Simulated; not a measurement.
Run report: ZnNi$_{3}$Si$_{6}$, single-point calculation

- system: ZnNi$_{3}$Si$_{6}$ (slab, 10 atoms in the cell)
- method: DFT, PBEsol, plane waves, PAW, no spin polarisation

The structure derives from an entry of the Crystallography Open Database. Figures and captions count atoms from 1; the log counts them from 0 in places.

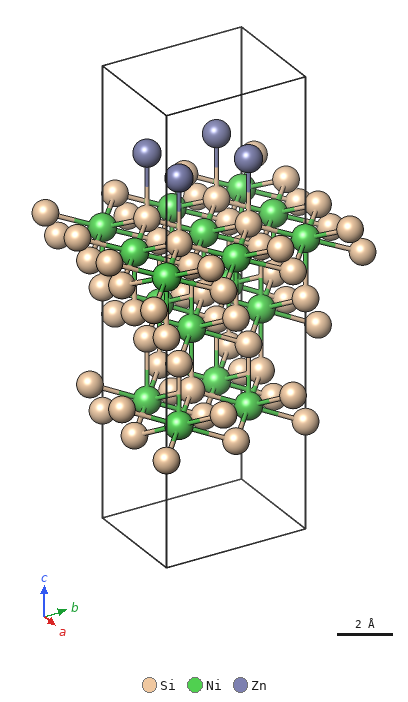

Figure 1. The structure as given in the input (ball-and-stick view of the 2 × 2 repeat of the cell, with the vacuum cut short, seen slightly off an axis; bonded neighbours outside the cell are drawn too). An atom can appear more than once, as a periodic image.

## Input file
```yaml
crystal:
  lattice:
    - [3.8123023665, 0.0, 0.0]
    - [-1.9061511833, 3.3015506963, 0.0]
    - [0.0, 0.0, 26.7818296193]
  atoms:
    - { symbol: Si, position: [0.0, 0.0, 0.3173793621] }
    - { symbol: Ni, position: [0.6666666667, 0.3333333333, 0.34643574] }
    - { symbol: Si, position: [0.3333333333, 0.6666666667, 0.3754921179] }
    - { symbol: Si, position: [0.6666666667, 0.3333333333, 0.4336048736] }
    - { symbol: Ni, position: [0.3333333333, 0.6666666667, 0.462950197] }
    - { symbol: Si, position: [0.0, 0.0, 0.4918972677] }
    - { symbol: Si, position: [0.3333333333, 0.6666666667, 0.5511751157] }
    - { symbol: Ni, position: [0.0, 0.0, 0.5772040204] }
    - { symbol: Si, position: [0.6666666667, 0.3333333333, 0.604303916] }
    - { symbol: Zn, position: [0.6666666667, 0.3333333333, 0.6966932193] }
basis:
  ecutwfc: 420
kpoints:
  mp_grid: { grid: [9, 9, 1] }
hamiltonian:
  xc: pbesol
scf:
  occupations: { method: gaussian, width: 0.1 }
  lower_state_search: "off"
output:
  forces: true
  eigenvalues: true
efield:
  axis: 3
  dipole_correction: true
  ramp_width: 0.04
```

Machine: 2 threads of Intel Xeon (Sapphire Rapids), 32 GiB of memory available, shared host.

Command:
```bash
dft run input.yaml --threads 2 --pin off --max-ram 5120MiB --backend cpu --events-out ev --progress --plain --runs-dir out
```

## What the program printed
```
Engine: dft, x86_64-unknown-linux-gnu
Pseudopotentials: kind: paw
Pseudopotential: Si, paw, valence charge 4, recommended cutoff 420 eV (normal), Si.paw
Pseudopotential: Ni, paw, valence charge 18, recommended cutoff 420 eV (normal), Ni.paw
Pseudopotential: Zn, paw, valence charge 12, recommended cutoff 420 eV (normal), Zn.paw
Functional definition: PBEsol
  exchange = pbesol_x
  correlation = pbesol_c
Crystal: 10 atoms, lattice volume = 337.090 Å³
Basis set: ecut = 420 eV, 6569 PW (Γ), exchange–correlation on 54×54×360 points (8 copies of the dense FFT grid, shifted against one another)
Bands: 55, of which v1, the nominal top of the filled ones, is band 45 counted from 1 (44 counted from 0)
Symmetry: 6 space group operations
Space group: P3m1 (ITA 156), of the structure as read, at distance tolerance 7.0e-5 Å
k-points: 12 of 81 (time reversal used)
Non-local potential: Si, projectors of the file, l = 0: 2, l = 1: 2, l = 2: 2
Non-local potential: Ni, projectors of the file, l = 0: 3, l = 1: 2, l = 2: 3, l = 3: 1
Non-local potential: Zn, projectors of the file, l = 0: 2, l = 1: 2, l = 2: 3, l = 3: 1
PAW form: soft (Blöchl's): semilocal exchange-correlation on the pseudo side does not see the compensation charge
PAW frozen core: Si, regenerated for the run's functional, and the local potential with it (the file was generated under x = pbe(κ = 0.804, μ = 0.2195149727645171), c = pbe(β = 0.06672455060314922))
PAW frozen core: Ni, regenerated for the run's functional, and the local potential with it (the file was generated under x = pbe(κ = 0.804, μ = 0.2195149727645171), c = pbe(β = 0.06672455060314922))
PAW frozen core: Zn, regenerated for the run's functional, and the local potential with it (the file was generated under x = pbe(κ = 0.804, μ = 0.2195149727645171), c = pbe(β = 0.06672455060314922))
PAW one-centre angular grid: Si, 110 points (default); XC on 64 Gauss nodes
PAW one-centre angular grid: Ni, 590 points (default); XC on 64 Gauss nodes
PAW one-centre angular grid: Zn, 590 points (default); XC on 64 Gauss nodes
Initial density: superposition of atomic densities (neutral atoms: chi_scale 0, normalization atom), corrected by the library's trained network
Initial wavefunctions: pseudopotential atomic-orbital guess
Functional: x = pbesol(κ = 0.804, μ = 0.12345679012345678), c = pbesol(β = 0.046)
SCF iter   1: F=—  HF=-24426.097744 eV  |F-HF|=—  |Δ(HF+E_count)|=         —  Δρ=1.31e-2  dr2=8.24e-1  ethr=1.77e-3  p=0.030 e·Å  D=1.59e-2 V/Å  ΔV_dip=-0.43 eV  dr2_dipole=1.82e-1  V_vac-E_F(+/−)=4.06/4.49 eV  ⟨swp⟩=11.9  Hψ=3661  notcnv=0
efield: sawtooth ramp at fractional position 0.9870 (placed from the atoms, in the widest stretch of the axis that holds none; the zero of the levels goes with the place), width 0.0400; the density the first Hamiltonian is built on has a dipole p = 0.030 e·Å; the dipole correction subtracts the counter field D = 1.59e-2 V/Å, which shifts the + side's vacuum level by -0.43 eV against the − side's; the planar-averaged density in the ramp window peaks in size at 1.7e-5 e/Å³
preconditioner: auto → LDOS  [metal: Δε(μ)=0.046 eV  Ē_g=7.184 eV  σ=0.100 eV  W_gap=0.25  n_scr=72 (ndim 8)  ℏωp=16.4 eV  f_vac=0.502  D(μ)=6.38/eV (n_scr^D=14)  β→1.0]
SCF iter   2: F=—  HF=-24426.087799 eV  |F-HF|=—  |Δ(HF+E_count)|=   9.94e-3  Δρ=1.17e-2  dr2=3.46e-1  ethr=9.15e-4  p=0.031 e·Å  D=1.68e-2 V/Å  ΔV_dip=-0.45 eV  dr2_dipole=5.51e-2  V_vac-E_F(+/−)=4.09/4.54 eV  ⟨swp⟩=2.2  Hψ=1060  notcnv=0  defer=46
SCF iter   3: F=—  HF=-24426.045778 eV  |F-HF|=—  |Δ(HF+E_count)|=   4.20e-2  Δρ=1.77e-3  dr2=5.73e-2  ethr=3.85e-4  p=0.032 e·Å  D=1.71e-2 V/Å  ΔV_dip=-0.46 eV  dr2_dipole=2.53e-2  V_vac-E_F(+/−)=4.08/4.54 eV  ⟨swp⟩=2.0  Hψ=898  notcnv=0  defer=46
SCF iter   4: F=—  HF=-24426.046108 eV  |F-HF|=—  |Δ(HF+E_count)|=   3.31e-4  Δρ=9.15e-4  dr2=8.29e-3  ethr=6.36e-5  p=0.034 e·Å  D=1.81e-2 V/Å  ΔV_dip=-0.48 eV  dr2_dipole=2.78e-3  V_vac-E_F(+/−)=4.07/4.55 eV  ⟨swp⟩=1.1  Hψ=640  notcnv=0  defer=46
SCF iter   5: F=—  HF=-24426.046273 eV  |F-HF|=—  |Δ(HF+E_count)|=   1.64e-4  Δρ=4.55e-4  dr2=1.66e-3  ethr=9.21e-6  p=0.034 e·Å  D=1.84e-2 V/Å  ΔV_dip=-0.49 eV  dr2_dipole=4.12e-4  V_vac-E_F(+/−)=4.06/4.56 eV  ⟨swp⟩=2.0  Hψ=951  notcnv=0  defer=45
SCF iter   6: F=—  HF=-24426.046249 eV  |F-HF|=—  |Δ(HF+E_count)|=   2.40e-5  Δρ=3.17e-4  dr2=4.98e-4  ethr=1.85e-6  p=0.034 e·Å  D=1.85e-2 V/Å  ΔV_dip=-0.50 eV  dr2_dipole=3.77e-6  V_vac-E_F(+/−)=4.06/4.56 eV  ⟨swp⟩=2.0  Hψ=797  notcnv=0  defer=45
SCF iter   7: F=—  HF=-24426.046236 eV  |F-HF|=—  |Δ(HF+E_count)|=   1.29e-5  Δρ=1.69e-4  dr2=1.12e-4  ethr=5.54e-7  p=0.034 e·Å  D=1.85e-2 V/Å  ΔV_dip=-0.50 eV  dr2_dipole=3.24e-6  V_vac-E_F(+/−)=4.06/4.56 eV  ⟨swp⟩=2.1  Hψ=939  notcnv=0  defer=45
SCF iter   8: F=—  HF=-24426.046237 eV  |F-HF|=—  |Δ(HF+E_count)|=   1.40e-6  Δρ=4.95e-5  dr2=2.90e-5  ethr=1.25e-7  p=0.034 e·Å  D=1.85e-2 V/Å  ΔV_dip=-0.50 eV  dr2_dipole=7.38e-9  V_vac-E_F(+/−)=4.06/4.56 eV  ⟨swp⟩=2.1  Hψ=964  notcnv=0  defer=45
SCF iter   9: F=—  HF=-24426.046282 eV  |F-HF|=—  |Δ(HF+E_count)|=   4.44e-5  Δρ=3.14e-5  dr2=8.02e-6  ethr=3.23e-8  p=0.035 e·Å  D=1.85e-2 V/Å  ΔV_dip=-0.50 eV  dr2_dipole=1.50e-7  V_vac-E_F(+/−)=4.06/4.56 eV  ⟨swp⟩=2.6  Hψ=955  notcnv=0  defer=45
SCF iter  10: F=—  HF=-24426.046282 eV  |F-HF|=—  |Δ(HF+E_count)|=   4.70e-8  Δρ=9.01e-6  dr2=5.48e-7  ethr=8.91e-9  p=0.035 e·Å  D=1.85e-2 V/Å  ΔV_dip=-0.50 eV  dr2_dipole=2.28e-8  V_vac-E_F(+/−)=4.06/4.56 eV  ⟨swp⟩=2.0  Hψ=649  notcnv=0  defer=45
SCF iter  11: F=—  HF=-24426.046282 eV  |F-HF|=—  |Δ(HF+E_count)|=   3.17e-7  Δρ=7.35e-6  dr2=1.79e-7  ethr=6.08e-10  p=0.035 e·Å  D=1.85e-2 V/Å  ΔV_dip=-0.50 eV  dr2_dipole=1.61e-8  V_vac-E_F(+/−)=4.06/4.56 eV  ⟨swp⟩=2.8  Hψ=1142  notcnv=0  defer=45
SCF iter  12: F=-24426.046282 eV  HF=-24426.046282 eV  |F-HF|=8.47e-8  |Δ(HF+E_count)|=   8.61e-8  Δρ=1.65e-6  dr2=9.40e-9  ethr=1.11e-10  p=0.035 e·Å  D=1.85e-2 V/Å  ΔV_dip=-0.50 eV  dr2_dipole=8.20e-12  V_vac-E_F(+/−)=4.06/4.56 eV  ⟨swp⟩=15.8  Hψ=3385  notcnv=0
SCF 1 converged in 12 iterations: F = -24426.046282 eV  dr2 = 9.40e-9
  greatest PAW one-centre occupation: 1.001 electrons in one spin orbital (limit 2), on the Ni atom at site 7 (counted from 0), in its partial waves of l = 1
```

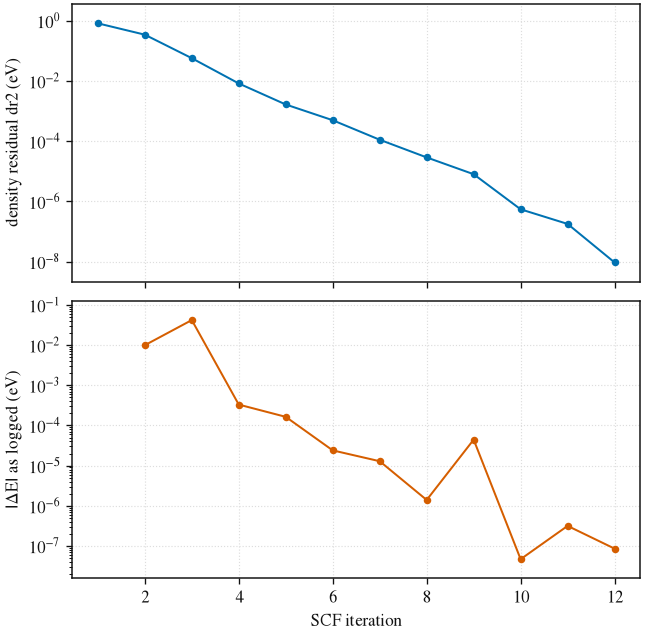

Figure 2. Convergence of the self-consistent field: density residual dr2 and size of the energy change against the SCF iteration. The residual falls at every step.

```
SCF converged after 12 iterations
Free energy (F): -24426.046282 eV
Harris-Foulkes:  -24426.046282 eV  (|F-HF|=8.47e-8)
Internal energy: -24426.019244 eV  (E = F + TS)
E sigma→0 (E₀):  -24426.032763 eV
Entropy (-TS):   -0.027039 eV (-2.704 meV/atom)
Fermi energy:    2.507384 eV
Dipole field:    D = 0.018523 V/Å  (p = 0.034507 e·Å, saw-weighted, corrected)
Work function:   Φ+ = 4.0609 eV   Φ− = 4.5570 eV
Levels:          The Fermi level and band energies are counted from a zero that moves with the ramp; work functions are not
--- Per-component energies (eV) ---
  E_band       = -1891.149947
  E_kinetic    = 1235.145375
  E_local      = -105873.580025  (includes V_loc(G=0)·N_el)
  E_nonlocal   = 2659.214523
  E_hartree    = 51360.425081
  E_xc         = -723.774956
  E_vxc        = -670.082648  (∫ρ·V_xc dr)
  E_paw        = -9558.122819  (= ΣΔE_a)
  E_vpaw       = -1963.314621  (= ΣTr[D̂ρ^β])
  E_aug_tail   = 0.001207  (compensation charges beyond the density's cutoff)
  E_efield     = 0.000320  (sawtooth field / dipole correction)
  E_vefield    = 0.605332  (∫n·V_field dr)
  E_ewald      = 36473.093466
  E_core_change = 1.578585  (= ΣΔE_core)
  E_smearing   = -0.027039  (= −TS)
  E_closure    = 0.000000  (closes the sum)
  Σ components = -24426.046282   (vs F -24426.046282, Δ=0.00e0)
--- Forces (eV/Å), atoms counted from 1 ---
  atom   1  Si     0.00000000     0.00000000     0.59704834
  atom   2  Ni     0.00000000     0.00000000     0.21977877
  atom   3  Si     0.00000000     0.00000000    -0.55465180
  atom   4  Si    -0.00000000    -0.00000000    -0.26479653
  atom   5  Ni     0.00000000     0.00000000     0.00724414
  atom   6  Si     0.00000000     0.00000000    -0.00881667
  atom   7  Si    -0.00000000    -0.00000000    -0.00008511
  atom   8  Ni    -0.00000000    -0.00000000    -0.00256577
  atom   9  Si    -0.00000000    -0.00000000     0.00822977
  atom  10  Zn     0.00000000     0.00000000    -0.00141250
  max |Σ_I F_I| component: 2.73e-5 eV/Å
--- Band table (eV; the first three rows and the last of 12) ---
  k-point 0: bands = ["-101.8558", "-101.5365", "-101.3065", "-62.4068", "-62.4068", "-62.3838", "-62.1345", "-62.1345", "-61.9793", "-61.8808", "-61.8808", "-61.7925", "-11.0081", "-9.9475", "-8.4931", "-6.1126", "-4.7793", "-4.5595", "-4.5595", "-4.5497", "-4.5497", "-4.1107", "-2.8028", "-2.5892", "-2.5892", "-2.3118", "-2.3118", "-1.9536", "-1.9536", "-1.3655", "-0.9972", "-0.9972", "-0.7015", "-0.6563", "-0.6563", "-0.3832", "-0.3832", "-0.2316", "1.2557", "1.8263", "1.8263", "3.0212", "3.0212", "3.2538", "3.4540", "4.1893", "4.2262", "4.2262", "4.5448", "4.6527", "4.6527", "5.0517", "5.0517", "5.4437", "5.4627"]
  k-point 1: bands = ["-101.8558", "-101.5365", "-101.3065", "-62.4069", "-62.4068", "-62.3838", "-62.1346", "-62.1346", "-61.9793", "-61.8809", "-61.8808", "-61.7925", "-10.8450", "-9.7878", "-8.3336", "-6.0165", "-4.7717", "-4.5626", "-4.5575", "-4.5520", "-4.5495", "-4.0850", "-3.0189", "-2.6066", "-2.5637", "-2.4844", "-2.2428", "-2.1517", "-1.8886", "-1.2516", "-1.1350", "-1.0531", "-0.8651", "-0.6530", "-0.6172", "-0.3965", "-0.3961", "-0.1346", "0.9642", "1.2862", "1.4054", "1.8442", "2.5069", "2.9440", "3.3033", "3.5015", "3.7231", "3.8621", "4.4080", "4.7705", "5.3096", "5.4454", "5.6639", "5.8926", "6.1018"]
  k-point 2: bands = ["-101.8558", "-101.5365", "-101.3065", "-62.4071", "-62.4069", "-62.3838", "-62.1349", "-62.1346", "-61.9792", "-61.8811", "-61.8808", "-61.7925", "-10.3606", "-9.3151", "-7.8664", "-5.7828", "-4.7783", "-4.5781", "-4.5718", "-4.5555", "-4.5262", "-4.2551", "-3.6884", "-3.1480", "-2.5108", "-2.4811", "-2.2618", "-2.0843", "-1.7332", "-1.7014", "-1.2484", "-1.1308", "-0.9434", "-0.6743", "-0.6575", "-0.4184", "-0.3646", "0.0469", "0.1079", "0.6525", "0.7090", "1.1587", "1.5004", "1.6202", "2.5970", "2.7560", "3.2875", "3.4400", "4.7270", "4.9606", "5.3243", "5.3733", "5.9893", "6.2862", "6.3418"]
  k-point 11: bands = ["-101.8558", "-101.5365", "-101.3065", "-62.4073", "-62.4073", "-62.3837", "-62.1351", "-62.1351", "-61.9792", "-61.8813", "-61.8813", "-61.7924", "-7.0962", "-6.9566", "-6.9322", "-6.4587", "-6.1904", "-5.5776", "-4.6524", "-4.6060", "-4.5993", "-4.5314", "-4.5309", "-3.8565", "-3.7343", "-3.6485", "-2.5511", "-2.5028", "-2.1380", "-1.7063", "-1.3269", "-1.3229", "-1.0092", "-0.9293", "-0.8221", "-0.6808", "-0.6072", "-0.4235", "-0.3585", "-0.2129", "-0.1241", "0.2502", "0.5737", "1.0978", "1.3771", "2.1839", "3.0243", "3.4340", "4.1258", "4.4567", "4.7117", "5.0606", "6.2120", "7.0609", "7.2519"]
```

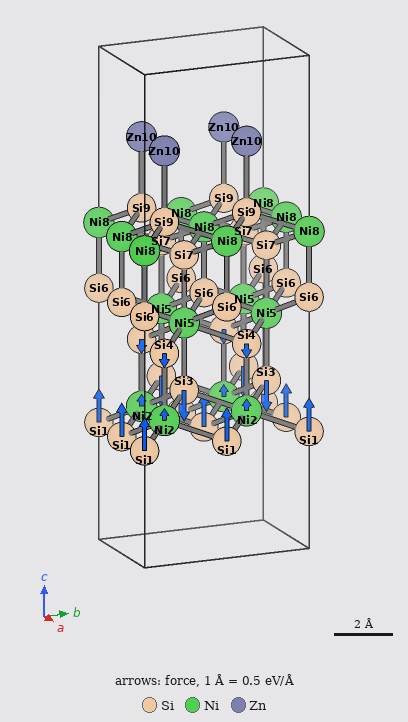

Figure 3. Forces on the atoms as blue arrows (ball-and-stick view of the 2 × 2 repeat of the cell, with the vacuum cut short, seen slightly off an axis; atoms are numbered from 1 in the order of the input); the smallest are left out. The largest act on Si1 (0.60 eV/Å); Si3 (0.55 eV/Å); Si4 (0.26 eV/Å); Ni2 (0.22 eV/Å). The geometry is not a stationary point of this energy.

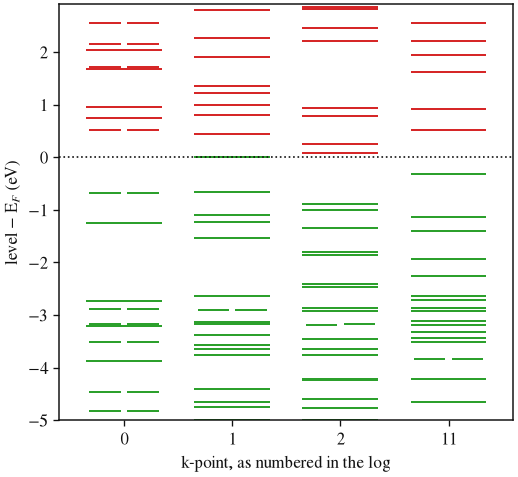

Figure 4. Kohn–Sham levels near the Fermi level (dotted) at the few k-points that the log prints; levels within 0.02 eV of each other stand side by side. The system is metallic on the full mesh.

## Results in brief

| quantity | value |
| --- | --- |
| outcome | converged |
| electrons treated | 90 |
| free energy | −24426.0463 eV |
| Fermi energy | 2.507 eV |
| gap on the k-point mesh | none (metallic) |
| largest force (length of the vector) | 0.597 eV/Å |
| wall time | 13 s (CPU time 22 s) |
| peak memory | 0.69 GiB |

## Remarks

Settings chosen away from the usual ones: scf.lower_state_search set to off. The run has no spin polarisation, so a magnetic state may lie lower.
